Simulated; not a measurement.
# Counting the atoms in a cell of Sc₃InB

Sc₃InB (space group Pm3̄m, No. 221), with a = 4.636 Å. Cell and atoms were relaxed with PBEsol.

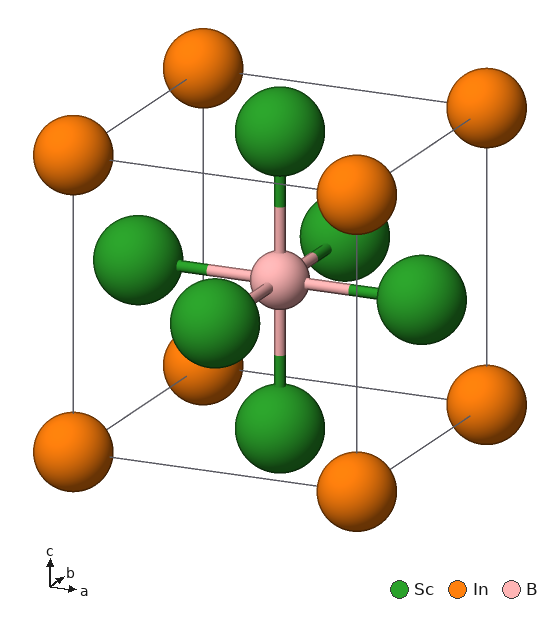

The picture shows more atoms than one cell owns: a corner is shared by eight cells, an edge by four and a face by two. That gives:

| element | place | drawn | share of each | atoms |
| --- | --- | --- | --- | --- |
| Sc | on a face | 6 | 1/2 | 3 |
| In | at a corner | 8 | 1/8 | 1 |
| B | inside | 1 | 1 | 1 |

So the cell holds 3 Sc, 1 In and 1 B, which is one formula unit of Sc₃InB.

Its volume is 99.66 Å³ and the atoms in it weigh 260.50 u, so the density is 260.50 × 1.6605 / 99.66 = 4.34 g/cm³.

The run (cell relaxation, PBEsol, Sc3InB, 5 atoms, k-mesh 8×8×8, cutoff 420 eV) took 5.4 s on 4 threads of Arm Neoverse V2, shared host.
